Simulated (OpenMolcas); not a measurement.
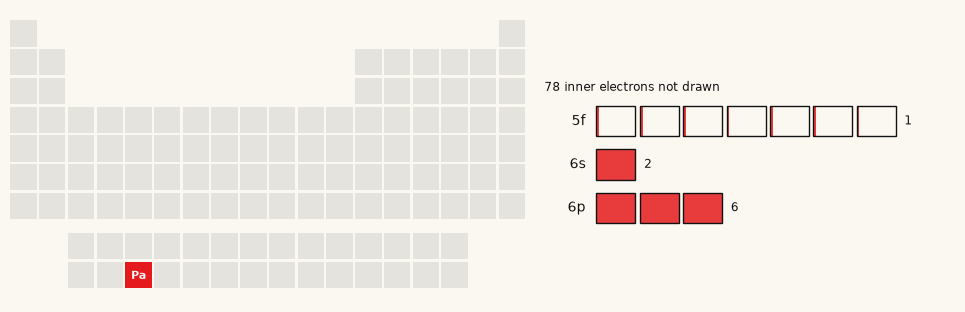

Fig. 1: Left, the place of protactinium in the periodic table; right, the outer shells of the leading configuration of the lowest level: a box for each of the 2l + 1 orbitals, shaded by the share of the shell that is filled, with the electron count at the right.

## Multiconfigurational calculation, with input and output: Pa⁴⁺

Pa⁴⁺, among 7 point charges of −0.5 e at 2.42 Å, pentagonal bipyramid (D5h), axial distortion 0.99, whose field is part of the energies. Computed at this level: state-averaged CASSCF, active space 1 electron in the shell 5f, basis ANO-RCC-VDZP, DKH2 scalar Hamiltonian, spin-orbit coupling by RASSI with atomic mean-field integrals (OpenMolcas).

**Input file**
```
&GATEWAY
Coord
1

Pa 0.0 0.0 0.0
Basis=ANO-RCC-VDZP
Group=NoSym
NoMove
AngMom=0.0 0.0 0.0
AMFI
XField
7 Angstrom 0
2.420000 0.000000 0.000000 -0.500000
0.747821 2.301557 0.000000 -0.500000
-1.957821 1.422440 0.000000 -0.500000
-1.957821 -1.422440 0.000000 -0.500000
0.747821 -2.301557 0.000000 -0.500000
0.000000 0.000000 2.395800 -0.500000
0.000000 0.000000 -2.395800 -0.500000
&SEWARD
&RASSCF
FileOrb=start.orb
Symmetry=1
Spin=2
nActEl=1 0 0
Inactive=43
Ras2=7
CIRoot=7 7 1
SDav=7
CIMx=300
Iter=120 100
PrWF=0.3
OrbListing=Nothing
MaxOrb=0
>>> COPY $Project.JobIph JOB001
&RASSI
NrOfJobIphs=1 7
1 2 3 4 5 6 7
IphNames
JOB001
EJob
SpinOrbit
DIPRint=1.0
SOCoupling=1000.0
Subsets=2
Property=9
'ANGMOM' 1 'ANGMOM' 2 'ANGMOM' 3 'MLTPL  1' 1 'MLTPL  1' 2 'MLTPL  1' 3
'AMFI' 1 'AMFI' 2 'AMFI' 3
SOProperty=3
'ANGMOM' 1 'ANGMOM' 2 'ANGMOM' 3
```

The file start.orb holds starting orbitals from an earlier step. A driver script formed the levels outside the program, from RASSI's spin-orbit matrix and the active-space energies, averaged over the components of each term or state.

Launched with:
```bash
OMP_NUM_THREADS=1 MOLCAS_MEM=2252 MOLCAS_PROJECT=a pymolcas a.inp > a.log  # once for each step of the input, in one work folder
```

**Output (extracts)**
```
--- SEWARD ---
Basis set label: PA.ANO-RCC...8S7P5D3F1G.

      Electronic valence basis set:
      ------------------
      Associated Effective Charge  91.000000 au
      Associated Actual Charge     91.000000 au
      Nuclear Model: Point charge

      Shell  nPrim  nBasis  Cartesian Spherical Contaminant
         s      27       8        X
         p      24       7        X
         d      18       5                 X
         f      14       3                 X
         g       6       1                 X
                  Relativistic Douglas-Kroll-Hess integrals:
                    - DKH order of Hamiltonian: 2
                    - DKH order of Properties : 0
                  Atomic mean-field integrals
--- RASSCF ---
Wave function specifications:
      -----------------------------

      Number of closed shell electrons          86
      Number of electrons in active shells       1
      Max number of holes in RAS1 space          0
      Max nr of electrons in RAS3 space          0
      Number of inactive orbitals               43
      Number of active orbitals                  7
      Number of secondary orbitals              34
      Spin quantum number                      0.5
      State symmetry                             1
Orbital specifications:
      -----------------------

      Symmetry species                           1
                                                 a
      Frozen orbitals                            0
      Inactive orbitals                         43
      Active orbitals                            7
      RAS1 orbitals                              0
      RAS2 orbitals                              7
      RAS3 orbitals                              0
      Secondary orbitals                        34
      Deleted orbitals                           0
      Number of basis functions                 84
      Number of CSFs                             7
      Number of root(s) required                 7
      Iter CI   SX   CI       RASSCF       Energy    max ROT     max BLB   max BLB  Level Ln srch  Step   QN
          iter iter root      energy       change     param      element    value   shift minimum  type update
 Nr of preliminary CI iterations:   1
      Total energies have been shifted. Add               -27000.00 au
        1   1    7    0  -178.40537508    0.00E+00   1.34E-01*  41  53 1  2.12E-01*  0.37   0.00    SX    NO
        2   1    6    0  -178.49275486   -8.74E-02*  8.76E-03   36  65 1  5.05E-02*  0.47   0.00    SX    NO
        3   1    5    0  -178.49627641   -3.52E-03*  3.76E-03   41  53 1  1.52E-02*  0.46   0.00    SX    NO
        4   1    5    0  -178.49653301   -2.57E-04*  1.12E-03   41  53 1  4.45E-03*  0.47   0.00    SX    NO
        5   1    5    0  -178.49655851   -2.55E-05*  5.12E-04   41  53 1  1.62E-03*  0.47   1.46    LS   YES
        6   1    5    0  -178.49656132   -2.81E-06*  4.33E-04   37  66 1 -6.81E-04*  0.47   1.00    QN   YES
        7   1    4    0  -178.49656199   -6.66E-07*  2.55E-04   43  47 1  1.52E-04*  0.47   1.00    QN   YES
        8   1    4    0  -178.49656205   -5.69E-08*  2.21E-04   43  47 1  7.88E-05   0.47   1.87    LS   YES
        9   1    4    0  -178.49656206   -1.56E-08* -4.87E-05   36  65 1  2.61E-05   0.47   0.99    QN   YES
       10   1    3    0  -178.49656206   -3.04E-09  -2.86E-05   36  65 1  7.12E-06   0.47   1.42    QN   YES
      Convergence after 10 iterations
       11   1    3    0  -178.49656206   -3.35E-10  -2.86E-05   41  48 1  1.65E-06   0.47   1.42    QN   YES
      Natural orbitals and occupation numbers for root  1
      sym 1:  -0.000000   0.000000  -0.000000   0.000000  -0.000000   1.000000   0.000000
      Natural orbitals and occupation numbers for root  2
      sym 1:  -0.000000   1.000000   0.000000   0.000000   0.000000  -0.000000   0.000000
      Natural orbitals and occupation numbers for root  3
      sym 1:   0.000000  -0.000000   1.000000  -0.000000   0.000000  -0.000000   0.000000
::    RASSCF root number  1 Total energy: -27178.49844221
::    RASSCF root number  2 Total energy: -27178.49844221
::    RASSCF root number  3 Total energy: -27178.49702819
::    RASSCF root number  4 Total energy: -27178.49702819
::    RASSCF root number  5 Total energy: -27178.49573029
::    RASSCF root number  6 Total energy: -27178.49463168
::    RASSCF root number  7 Total energy: -27178.49463168
--- RASSI ---
SPIN-FREE ENERGIES:
  (Shifted by EMIN (a.u.) =     -27178.4984422090)

 SF State       Relative EMIN(au)   Rel lowest level(eV)    D:o, cm**(-1)      L_eff

     1             0.0000000000        0.0000000000              0.0000         3.0
     2             0.0000000000        0.0000000000              0.0000         3.0
     3             0.0014140176        0.0384773789            310.3410         3.0
     4             0.0014140195        0.0384774297            310.3414         3.0
     5             0.0027119218        0.0737951506            595.1980         3.0
     6             0.0038105248        0.1036896633            836.3135         3.0
     7             0.0038105248        0.1036896633            836.3135         3.0
     Dipole printing threshold changed to   1.00000000E+00

++ Dipole transition strengths (spin-free states):
   -----------------------------------------------
     for osc. strength at least  1.00000000E+00

  ( Max oscillator strength is only    6.8066595390671100E-008 )
--
Eigenvalues of complex Hamiltonian:
   -----------------------------------
  (Shifted by EMIN (a.u.) =     -27178.4984422090)

 SO State       Relative EMIN(au)   Rel lowest level(eV)    D:o, cm**(-1)     J-value

     1            -0.0162005039        0.0000000000              0.0000         2.1
     2            -0.0162005039        0.0000000000              0.0000         2.1
     3            -0.0147177575        0.0403475853            325.4252         2.5
     4            -0.0147177575        0.0403475853            325.4252         2.5
     5            -0.0135012571        0.0734502483            592.4162         1.2
     6            -0.0135012571        0.0734502483            592.4162         1.2
     7             0.0130564470        0.7961221920           6421.1585         2.6
     8             0.0130564470        0.7961221920           6421.1585         2.6
     9             0.0134996026        0.8081810708           6518.4199         3.2
    10             0.0134996026        0.8081810708           6518.4199         3.2
    11             0.0146725430        0.8400984053           6775.8506         3.5
    12             0.0146725430        0.8400984053           6775.8506         3.5
    13             0.0163519345        0.8857969748           7144.4344         1.4
    14             0.0163519345        0.8857969748           7144.4344         1.4
Weights of the five most important spin-orbit-free states for each spin-orbit state.

 SO State  Total energy (au)           Spin-free states, spin, and weights
 -------------------------------------------------------------------------------------------------------
    1        -0.016201       1 0.5  0.3668    2 0.5  0.3668    3 0.5  0.1332    4 0.5  0.1332    7 0.5  0.0000
    2        -0.016201       1 0.5  0.3668    2 0.5  0.3668    3 0.5  0.1332    4 0.5  0.1332    7 0.5  0.0000
    3        -0.014718       5 0.5  0.4070    4 0.5  0.2965    3 0.5  0.2965    2 0.5  0.0000    6 0.5  0.0000
    4        -0.014718       5 0.5  0.4070    4 0.5  0.2965    3 0.5  0.2965    2 0.5  0.0000    6 0.5  0.0000
    5        -0.013501       7 0.5  0.4102    6 0.5  0.4102    2 0.5  0.0898    1 0.5  0.0898    5 0.5  0.0000
    6        -0.013501       7 0.5  0.4102    6 0.5  0.4102    2 0.5  0.0898    1 0.5  0.0898    5 0.5  0.0000
    7         0.013056       1 0.5  0.4102    2 0.5  0.4102    6 0.5  0.0898    7 0.5  0.0898    3 0.5  0.0000
    8         0.013056       1 0.5  0.4102    2 0.5  0.4102    6 0.5  0.0898    7 0.5  0.0898    3 0.5  0.0000
    9         0.013500       3 0.5  0.3668    4 0.5  0.3668    2 0.5  0.1332    1 0.5  0.1332    5 0.5  0.0000
   10         0.013500       3 0.5  0.3668    4 0.5  0.3668    2 0.5  0.1332    1 0.5  0.1332    5 0.5  0.0000
   11         0.014673       5 0.5  0.5930    4 0.5  0.2035    3 0.5  0.2035    6 0.5  0.0000    7 0.5  0.0000
   12         0.014673       5 0.5  0.5930    4 0.5  0.2035    3 0.5  0.2035    6 0.5  0.0000    7 0.5  0.0000
```

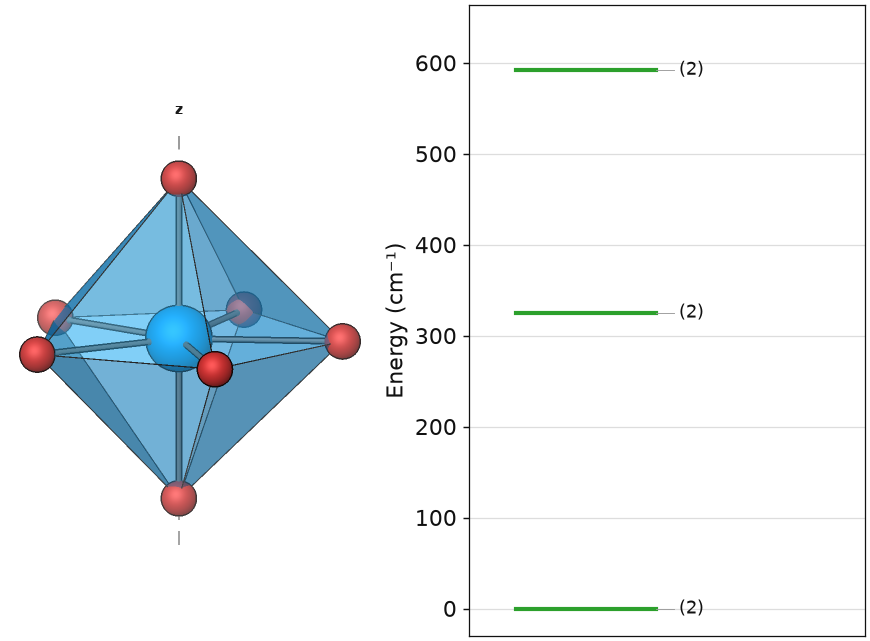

Fig. 2: Pa⁴⁺ (5f) among 7 point charges of −0.5 e at 2.42 Å, arranged as: pentagonal bipyramid (D5h), axial distortion 0.99, with its levels. Labels give the representation in O, Td, D4 or D3 as the site allows (double group for half-integer spin) where it could be assigned and, in brackets, the degeneracy; spin-free states, where drawn, share the zero of the spin-orbit levels. The ground level is a Kramers doublet, 100 % from states of spin multiplicity 2, effective J = 2.50, with |mJ| = 3/2 the largest share (100 %). Its principal g values are 0.00, 0.00 and 2.53, easy-axis. The next level lies at 325 cm⁻¹. The lowest J multiplet spreads over 592 cm⁻¹.

**Results in brief**

- outcome: converged
- energy of the lowest spin-free term: −27178.49844 hartree
- energy of the lowest spin-orbit level: −27178.51464 hartree
- largest spread among components of a term: 0.0 cm⁻¹
- hardware: 1 thread of Intel Xeon (Granite Rapids), 192 GiB of memory available, shared host
- wall time: 2.8 s

**Notes**

Limits: point charges have no covalency.
